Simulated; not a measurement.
# BaBr2 (Pnma): V_Br (site 2), q = −1

How does the lattice of BaBr2 (Pnma) respond to V_Br (site 2) at charge −1, and which states lie at the filling edge? The model is a cell of 72 host atoms with 1 Br taken out.

Method: plane-wave PAW DFT, PBEsol; relaxation and single points of a defect supercell at fixed charge in a uniform background.

## Step 1: Set-up

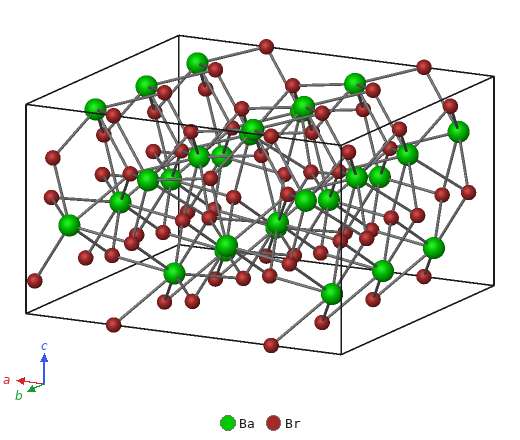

The starting structure, seen from a free direction (barium green, bromine red). Some periodic images of atoms are drawn too.

The cell holds 71 atoms: 24 Ba and 47 Br. Cell: a = 16.302 Å, b = 14.718 Å, c = 9.828 Å, α = 90.0°, β = 90.0°, γ = 90.0°. It derives from BaBr2 (space group Pnma). Nearest the centre at fractional (0.514, 0.417, 0.169): Ba49 at 3.34 Å, Ba2 at 3.36 Å, Ba14 at 3.36 Å, Ba40 at 3.71 Å, Ba52 at 3.71 Å, Br45 at 3.76 Å, Br56 at 3.76 Å, Br11 at 3.81 Å. The cell carries charge −1.

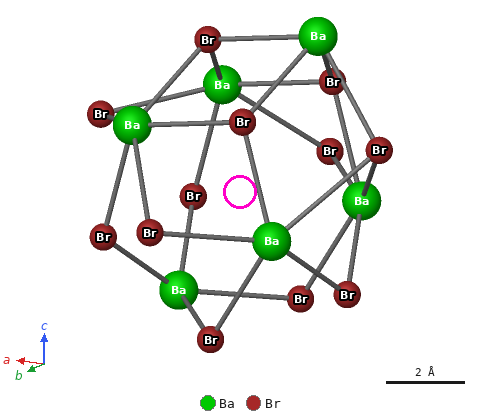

The atoms within 5 Å of the centre. A ring marks the centre wherever it is empty.

Coordinates:

```xyz
71
Lattice="16.3018 0.0000 0.0000 0.0000 14.7176 0.0000 0.0000 0.0000 9.8277" Properties=species:S:1:pos:R:3 pbc="T T T"
Ba    2.0172    1.2265    8.6719
Ba    6.1337    3.6794    1.1558
Ba    6.0927    1.2265    6.0697
Ba    2.0582    3.6794    3.7580
Br    0.2272    1.2265    1.6626
Br    7.9237    3.6794    8.1651
Br    4.3027    1.2265    3.2512
Br    3.8482    3.6794    6.5765
Br    2.9101    3.6794    0.6902
Br    5.2408    1.2265    9.1375
Br    6.9855    3.6794    4.2237
Br    1.1654    1.2265    5.6041
Ba    2.0172    6.1323    8.6719
Ba    6.1337    8.5853    1.1558
Ba    6.0927    6.1323    6.0697
Ba    2.0582    8.5853    3.7580
Br    0.2272    6.1323    1.6626
Br    7.9237    8.5853    8.1651
Br    4.3027    6.1323    3.2512
Br    3.8482    8.5853    6.5765
Br    2.9101    8.5853    0.6902
Br    5.2408    6.1323    9.1375
Br    6.9855    8.5853    4.2237
Br    1.1654    6.1323    5.6041
Ba    2.0172   11.0382    8.6719
Ba    6.1337   13.4911    1.1558
Ba    6.0927   11.0382    6.0697
Ba    2.0582   13.4911    3.7580
Br    0.2272   11.0382    1.6626
Br    7.9237   13.4911    8.1651
Br    4.3027   11.0382    3.2512
Br    3.8482   13.4911    6.5765
Br    2.9101   13.4911    0.6902
Br    5.2408   11.0382    9.1375
Br    6.9855   13.4911    4.2237
Br    1.1654   11.0382    5.6041
Ba   10.1681    1.2265    8.6719
Ba   14.2845    3.6794    1.1558
Ba   14.2435    1.2265    6.0697
Ba   10.2091    3.6794    3.7580
Br    8.3781    1.2265    1.6626
Br   16.0745    3.6794    8.1651
Br   12.4535    1.2265    3.2512
Br   11.9991    3.6794    6.5765
Br   11.0609    3.6794    0.6902
Br   13.3917    1.2265    9.1375
Br   15.1364    3.6794    4.2237
Br    9.3163    1.2265    5.6041
Ba   10.1681    6.1323    8.6719
Ba   14.2845    8.5853    1.1558
Ba   14.2435    6.1323    6.0697
Ba   10.2091    8.5853    3.7580
Br   16.0745    8.5853    8.1651
Br   12.4535    6.1323    3.2512
Br   11.9991    8.5853    6.5765
Br   11.0609    8.5853    0.6902
Br   13.3917    6.1323    9.1375
Br   15.1364    8.5853    4.2237
Br    9.3163    6.1323    5.6041
Ba   10.1681   11.0382    8.6719
Ba   14.2845   13.4911    1.1558
Ba   14.2435   11.0382    6.0697
Ba   10.2091   13.4911    3.7580
Br    8.3781   11.0382    1.6626
Br   16.0745   13.4911    8.1651
Br   12.4535   11.0382    3.2512
Br   11.9991   13.4911    6.5765
Br   11.0609   13.4911    0.6902
Br   13.3917   11.0382    9.1375
Br   15.1364   13.4911    4.2237
Br    9.3163   11.0382    5.6041
```

Known beforehand: the electronic dielectric constant, (3.83, 3.85, 3.88), and the static one, (11.30, 10.17, 11.19), from a response run on this crystal (DFPT, PBEsol) at that run's own cell.

The cell's shortest repeat is 9.8 Å.

## Step 2: Geometry, PBEsol

Random displacements of about 0.05 Å break the site symmetry at the start, so that the relaxation can reach a distorted minimum if there is one. Forces are taken at one point at (¼, ¼, ¼). The cell holds 1 electron more than the neutral one, with a uniform background that keeps it neutral on the whole.

qm1.relax/input.yaml reads:

```yaml
crystal:
  lattice:
    - [8.1508802, 0.0, 0.0]
    - [0.0, 4.90586537, 0.0]
    - [0.0, 0.0, 9.8277446]
  atoms:
    - { symbol: Ba, position: [0.24748418, 0.25, 0.88239027] }
    - { symbol: Ba, position: [0.75251582, 0.75, 0.11760973] }
    - { symbol: Ba, position: [0.74748418, 0.25, 0.61760973] }
    - { symbol: Ba, position: [0.25251582, 0.75, 0.38239027] }
    - { symbol: Br, position: [0.02787749, 0.25, 0.16917777] }
    - { symbol: Br, position: [0.97212251, 0.75, 0.83082223] }
    - { symbol: Br, position: [0.52787749, 0.25, 0.33082223] }
    - { symbol: Br, position: [0.47212251, 0.75, 0.66917777] }
    - { symbol: Br, position: [0.35702433, 0.75, 0.07022943] }
    - { symbol: Br, position: [0.64297567, 0.25, 0.92977057] }
    - { symbol: Br, position: [0.85702433, 0.75, 0.42977057] }
    - { symbol: Br, position: [0.14297567, 0.25, 0.57022943] }
  supercell: [2, 3, 1]
  defects: [{ vacancy: 52 }]
total_charge: -1
basis:
  ecutwfc: 420
  xc_grid: 2
hamiltonian:
  xc: pbesol
  pseudopotentials: { kind: paw, paw: { folder: soft_1 }, xc_functional: pbe }
kpoints:
  mp_grid: { grid: [1, 1, 1], shift: [0.25, 0.25, 0.25] }
scf:
  occupations: { method: fixed }
  max_iter: 100
output:
  forces: true
  charged_corrections: { epsilon: [3.83, 3.85, 3.88], static_epsilon: [11.3, 10.17, 11.19] }
relax:
  f_tol: 0.02
  max_steps: 80
  random_displacement: { amplitude: 0.05, seed: 1332 }
checkpoint:
  write: "../qm1.relax.run"
  compress: false
  write_wavefunctions: true
  write_every: 100000
```

The run is started by

```bash
> dft run input.yaml --threads 8 --pin off --max-ram 15073MiB --backend cpu --events-out ev --progress --plain --runs-dir out
```

Numbers of over 12 decimals in the logs are rounded to 6 here.

Output:

```text
[... repeated set-up lines and file paths are left out, and long positions are rounded to six places ...]
Engine: dft, aarch64-unknown-linux-gnu
Pseudopotentials: kind: paw
Pseudopotential: Ba, paw, valence charge 10, recommended cutoff 420 eV (normal), soft_1/Ba.paw
Pseudopotential: Br, paw, valence charge 7, recommended cutoff 420 eV (normal), soft_1/Br.paw
Functional definition: PBEsol
  exchange = pbesol_x
  correlation = pbesol_c
Crystal: 71 atoms, lattice volume = 2357.899 Å³
Basis set: ecut = 420 eV, 46151 PW (Γ), exchange–correlation on 240×200×144 points (8 copies of the dense FFT grid, shifted against one another)
Bands: 356, of which v1, the nominal top of the filled ones, is band 285 counted from 1 (284 counted from 0)
Symmetry: 1 space group operations
k-points: 1
Non-local potential: Ba, projectors of the file, l = 0: 3, l = 1: 2, l = 2: 2, l = 3: 2
Non-local potential: Br, projectors of the file, l = 0: 2, l = 1: 2, l = 2: 2
PAW form: soft (Blöchl's): semilocal exchange-correlation on the pseudo side does not see the compensation charge
PAW frozen core: Ba, regenerated for the run's functional, and the local potential with it (the file was generated under x = pbe(κ = 0.804, μ = 0.219515), c = pbe(β = 0.066725))
PAW frozen core: Br, regenerated for the run's functional, and the local potential with it (the file was generated under x = pbe(κ = 0.804, μ = 0.219515), c = pbe(β = 0.066725))
PAW one-centre angular grid: Ba, 194 points (default); XC on 64 Gauss nodes
PAW one-centre angular grid: Br, 110 points (default); XC on 64 Gauss nodes
Initial density: superposition of atomic densities (chi_scale 0.1, normalization cell, long waves kept (reshape's long-wave potential 0.24 eV rms))
Initial wavefunctions: pseudopotential atomic-orbital guess
Functional: x = pbesol(κ = 0.804, μ = 0.123457), c = pbesol(β = 0.046)
SCF iter   1: F=—  HF=-269501.907831 eV  |F-HF|=—  |Δ(HF+E_count)|=         —  Δρ=3.56e-2  dr2=8.75e1  ethr=3.10e-3  ⟨swp⟩=6.0  Hψ=1267  notcnv=0  defer=68
preconditioner: auto → Resta (q_TF=auto, 2.153 Å⁻¹)  ε∞=3.5  [insulator: Δε(μ)=1.036 eV  Ē_g=11.109 eV  n_scr=402 (ndim 8)  ℏωp=17.5 eV  f_vac=0.001  ε∞_Penn≈3.5]
SCF iter   2: F=—  HF=-269475.161607 eV  |F-HF|=—  |Δ(HF+E_count)|=    2.67e1  Δρ=1.29e-2  dr2=1.21e1  ethr=3.10e-3  ⟨swp⟩=4.0  Hψ=609  notcnv=0  defer=68
SCF iter   3: F=—  HF=-269470.532148 eV  |F-HF|=—  |Δ(HF+E_count)|=    4.63e0  Δρ=4.64e-3  dr2=1.12e0  ethr=2.12e-3  ⟨swp⟩=4.0  Hψ=820  notcnv=0  defer=69
SCF iter   4: F=—  HF=-269470.324180 eV  |F-HF|=—  |Δ(HF+E_count)|=   2.08e-1  Δρ=1.42e-3  dr2=4.31e-1  ethr=1.96e-4  ⟨swp⟩=4.0  Hψ=604  notcnv=0  defer=69
SCF iter   5: F=—  HF=-269470.268811 eV  |F-HF|=—  |Δ(HF+E_count)|=   5.54e-2  Δρ=6.89e-4  dr2=1.93e-2  ethr=7.56e-5  ⟨swp⟩=4.0  Hψ=445  notcnv=0  defer=69
SCF iter   6: F=—  HF=-269470.276711 eV  |F-HF|=—  |Δ(HF+E_count)|=   7.90e-3  Δρ=1.86e-4  dr2=6.39e-3  ethr=3.38e-6  ⟨swp⟩=3.0  Hψ=598  notcnv=0  defer=69
SCF iter   7: F=—  HF=-269470.276500 eV  |F-HF|=—  |Δ(HF+E_count)|=   2.11e-4  Δρ=8.48e-5  dr2=1.64e-3  ethr=1.12e-6  ⟨swp⟩=4.0  Hψ=509  notcnv=0  defer=69
SCF iter   8: F=—  HF=-269470.276478 eV  |F-HF|=—  |Δ(HF+E_count)|=   2.24e-5  Δρ=3.74e-5  dr2=2.63e-4  ethr=2.88e-7  ⟨swp⟩=2.0  Hψ=291  notcnv=0  defer=69
SCF iter   9: F=-269470.276478 eV  HF=-269470.276478 eV  |F-HF|=3.35e-7  |Δ(HF+E_count)|=   5.23e-7  Δρ=6.97e-6  dr2=3.37e-6  ethr=1.75e-9  ⟨swp⟩=5.0  Hψ=1161  notcnv=0
SCF 1 converged in 9 iterations: F = -269470.276478 eV  dr2 = 3.37e-6
  greatest PAW one-centre occupation: 0.955 electrons in one spin orbital (limit 2), on the Ba atom at site 26 (counted from 0), in its partial waves of l = 0
relax step   1: F+E_penalty+E_count = -269470.27647782 eV  Δ(F+E_penalty+E_count) = +0.000e0 eV  max|allowed force component| = 4.045e-1 eV/Å  Δτ_max = 0.0000 Å  (9 SCF iters, dr2 threshold 1.00e-5 eV, accepted)
[... the SCF cycles and remarks between the steps are left out from here to the last step ...]
relax step   2: F+E_penalty+E_count = -269470.61992257 eV  Δ(F+E_penalty+E_count) = -3.434e-1 eV  max|allowed force component| = 1.703e-1 eV/Å  Δτ_max = 0.1409 Å  (6 SCF iters, dr2 threshold 1.02e-5 eV, accepted)
relax step   3: F+E_penalty+E_count = -269470.68701877 eV  Δ(F+E_penalty+E_count) = -6.710e-2 eV  max|allowed force component| = 4.728e-2 eV/Å  Δτ_max = 0.2000 Å  (6 SCF iters, dr2 threshold 1.81e-6 eV, accepted)
relax step   4: F+E_penalty+E_count = -269470.69795838 eV  Δ(F+E_penalty+E_count) = -1.094e-2 eV  max|allowed force component| = 3.756e-2 eV/Å  Δτ_max = 0.0606 Å  (7 SCF iters, accepted)
SCF iter   1: F=—  HF=-269470.707759 eV  |F-HF|=—  |Δ(HF+E_count)|=         —  Δρ=5.12e-4  dr2=1.87e-2  ethr=1.41e-5  ⟨swp⟩=6.0  Hψ=759  notcnv=0  defer=69
SCF iter   2: F=—  HF=-269470.703414 eV  |F-HF|=—  |Δ(HF+E_count)|=   4.34e-3  Δρ=2.26e-4  dr2=2.67e-3  ethr=3.28e-6  ⟨swp⟩=2.0  Hψ=530  notcnv=0  defer=69
SCF iter   3: F=—  HF=-269470.702740 eV  |F-HF|=—  |Δ(HF+E_count)|=   6.74e-4  Δρ=6.16e-5  dr2=1.33e-4  ethr=4.69e-7  ⟨swp⟩=3.0  Hψ=503  notcnv=0  defer=65
SCF iter   4: F=—  HF=-269470.702699 eV  |F-HF|=—  |Δ(HF+E_count)|=   4.10e-5  Δρ=1.32e-5  dr2=8.91e-6  ethr=2.33e-8  ⟨swp⟩=2.0  Hψ=554  notcnv=0  defer=64
SCF iter   5: F=—  HF=-269470.701993 eV  |F-HF|=—  |Δ(HF+E_count)|=   7.05e-4  Δρ=3.84e-6  dr2=6.37e-7  ethr=1.56e-9  ⟨swp⟩=2.0  Hψ=554  notcnv=0  defer=64
SCF iter   6: F=-269470.701994 eV  HF=-269470.701994 eV  |F-HF|=1.14e-8  |Δ(HF+E_count)|=   3.16e-7  Δρ=9.04e-7  dr2=3.71e-8  ethr=1.75e-11  ⟨swp⟩=6.0  Hψ=1146  notcnv=0
SCF 5 converged in 6 iterations: F = -269470.701994 eV  dr2 = 3.71e-8
relax step   5: F+E_penalty+E_count = -269470.70199368 eV  Δ(F+E_penalty+E_count) = -4.035e-3 eV  max|allowed force component| = 1.639e-2 eV/Å  Δτ_max = 0.0427 Å  (6 SCF iters, accepted)
NSCF: frozen V_eff on 1 k-points
the band table was solved once a step of the walk had ended and its energy, with any forces and stress, was formed, with the checks that follow a solve (1699 applications of the Hamiltonian). They found nothing against the state; [...]
SCF converged after 6 iterations
Free energy (F): -269470.701994 eV
Harris-Foulkes:  -269470.701994 eV  (|F-HF|=1.14e-8)
Internal energy: -269470.701994 eV  (E = F + TS)
E sigma→0 (E₀):  -269470.701994 eV
Fermi energy:    8.312150 eV
--- Per-component energies (eV) ---
  E_band       = -1890.761295
  E_kinetic    = 10050.594602
  E_local      = -16079.175152  (includes V_loc(G=0)·N_el)
  E_nonlocal   = 4705.036535
  E_hartree    = 4481.745476
  E_xc         = -13916.071747
  E_vxc        = -8250.587786  (∫ρ·V_xc dr)
  E_paw        = -229285.304133  (= ΣΔE_a)
  E_vpaw       = -1280.121379  (= ΣTr[D̂ρ^β])
  E_aug_tail   = -0.000116  (compensation charges beyond the density's cutoff)
  E_ewald      = -29435.498692
  E_core_change = 7.971233  (= ΣΔE_core)
  E_smearing   = -0.000000  (= −TS)
  E_closure    = -0.000000  (closes the sum)
  E_deformation_potential = -12.658278  (in the stress; not in F)
  Σ components = -269470.701994   (vs F -269470.701994, Δ=0.00e0)
--- Forces (eV/Å), atoms counted from 1 ---
  atom   1  Ba    -0.00889336    -0.00053899    -0.00313777
  atom   2  Ba     0.01136279     0.00607689     0.01029665
  [... 8 atoms left out ...]
  atom  11  Br    -0.00864609    -0.00152958     0.00253720
  [... 2 atoms left out ...]
  atom  14  Ba     0.01048610    -0.00237577     0.00832308
  [... 7 atoms left out ...]
  atom  22  Br    -0.00869563    -0.00289582    -0.00003023
  atom  23  Br    -0.00472592     0.00131973     0.00311346
  [... 16 atoms left out ...]
  atom  40  Ba     0.00721325     0.00427318     0.00225338
  [... 4 atoms left out ...]
  atom  45  Br    -0.00109489    -0.00377500     0.00171077
  [... 3 atoms left out ...]
  atom  49  Ba     0.00928154     0.00245398    -0.01219349
  [... 2 atoms left out ...]
  atom  52  Ba     0.00499310    -0.00295426     0.00654034
  [... 3 atoms left out ...]
  atom  56  Br    -0.00205518     0.00303296     0.00473632
  [... 15 atoms left out ...]
  max |Σ_I F_I| component: 8.46e-5 eV/Å
--- Charged-cell corrections in eV (Makov–Payne, q = -1.000 e, ε = [11.300, 10.170, 11.190]) ---
  F (periodic)     = -269470.701994  (uncorrected; the corrections below are reported, never added to it)
  E_corr1          = +0.129726  (monopole, q²α_M/2ε̄L, of the cell on which ε is isotropic)
  F Makov-Payne    = -269470.572268  (F + E_corr1; no measured alignment; for a localised charge, not one spread in a band: unchecked)
  no potential alignment in this run, which stands beside a crystal: run the host's input off dft write-host-input, and read the two finished runs by dft place-levels (neither reads a slab, a wire or a sheet, whose cell leaves a vacuum)
--- Band table (eV) ---
  k-point 0: bands = ["-21.4423", "-21.4372", "-21.4250", "-21.4235", [... 348 left out ...] "10.5691", "10.5885", "10.6111", "10.6307"]
--- Relaxed structure (5 steps of the walk, 5 accepted, 0 SCFs on fresh bases) ---
  F+E_penalty+E_count = -269470.70199368 eV   max|allowed force component| = 1.639e-2 eV/Å
  atoms:
    - { symbol: Ba, position: [0.124284, 0.085127, 0.884447] }
    - { symbol: Ba, position: [0.381923, 0.254950, 0.116742] }
    [... 8 atoms left out ...]
    - { symbol: Br, position: [0.428083, 0.248388, 0.429500] }
    [... 2 atoms left out ...]
    - { symbol: Ba, position: [0.382051, 0.578785, 0.116673] }
    [... 7 atoms left out ...]
    - { symbol: Br, position: [0.323611, 0.417066, 0.921910] }
    - { symbol: Br, position: [0.427951, 0.586011, 0.429651] }
    [... 16 atoms left out ...]
    - { symbol: Ba, position: [0.624337, 0.255142, 0.381245] }
    [... 4 atoms left out ...]
    - { symbol: Br, position: [0.678088, 0.246556, 0.071390] }
    [... 3 atoms left out ...]
    - { symbol: Ba, position: [0.612111, 0.416913, 0.907147] }
    [... 2 atoms left out ...]
    - { symbol: Ba, position: [0.624470, 0.579239, 0.381211] }
    [... 3 atoms left out ...]
    - { symbol: Br, position: [0.678056, 0.587356, 0.070958] }
    [... 15 atoms left out ...]
```

Run time: 2.2 min. Hardware: 8 threads of Arm Neoverse V1, shared host; peak memory 4.4 GiB; 17 min of CPU time.

The steps of the relaxation:

| step | energy less that of the first step (eV) | largest force component (eV/Å) |
| --- | --- | --- |
| 1 | 0.0000 | 0.4045 |
| 2 | -0.3434 | 0.1703 |
| 3 | -0.4105 | 0.0473 |
| 4 | -0.4215 | 0.0376 |
| 5 | -0.4255 | 0.0164 |

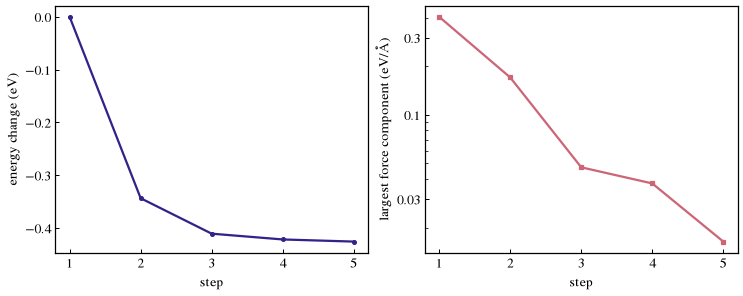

Energy and largest force along the relaxation.

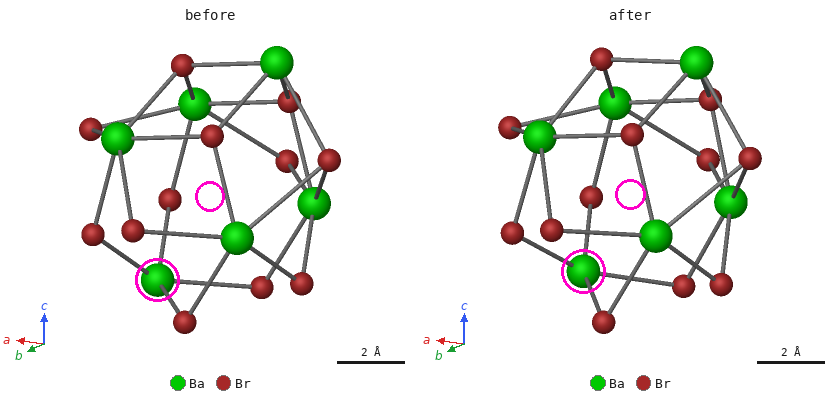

Before and after: the atoms that start within 5 Å of the centre. Ba49, which moves most, is ringed if it is among them. A ring with no atom in it marks the empty centre.

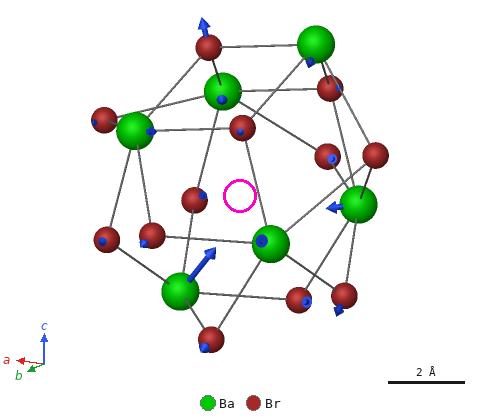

Displacements in the relaxation from the typed sites near the centre, exaggerated, the mean shift taken out; the longest in the cell stands for 0.31 Å. A ring marks the centre wherever it is empty.

The atoms that moved most (Å, from the sites as typed, ahead of the random displacement, the mean shift of all atoms taken out):

| atom | dx | dy | dz | length |
| --- | --- | --- | --- | --- |
| Ba49 | -0.192 | -0.003 | 0.242 | 0.309 |
| Br59 | 0.033 | 0.001 | 0.127 | 0.132 |
| Ba14 | 0.092 | -0.074 | -0.011 | 0.119 |
| Ba2 | 0.090 | 0.066 | -0.010 | 0.112 |
| Br57 | -0.087 | -0.001 | 0.031 | 0.092 |
| Br6 | -0.003 | -0.086 | -0.030 | 0.091 |
| Br18 | -0.004 | 0.086 | -0.028 | 0.091 |
| Br22 | 0.033 | -0.001 | -0.079 | 0.085 |

The largest force component ends at 0.0164 eV/Å, within the tolerance of 0.02 eV/Å. The energy fell by 0.43 eV, counted from the randomly displaced start.

The atoms nearest to the centre after the run:

| atom | distance (Å) |
| --- | --- |
| Ba49 | 3.032 |
| Ba2 | 3.250 |
| Ba14 | 3.253 |
| Ba40 | 3.638 |
| Ba52 | 3.649 |
| Br45 | 3.788 |
| Br56 | 3.795 |
| Br11 | 3.826 |
| Br23 | 3.838 |

(Continued in part 2 of 2.)

[Logs are printed without paths, hosts, clocks, repeated set-up lines and the standing remarks that a program may print on its own settings, such as how far it seeks lower states.]

[Hosts, paths, dates, database ids (printed as entryN), source tags and the programs' standing remarks are cut or masked in the printed files.]

[A defect's name tells the site on which it was built; relaxed atoms can leave that site.]

[For some hosts the program warned that the k-mesh of the response run may be too coarse for force constants and the static dielectric constant; such warnings are not shown here.]
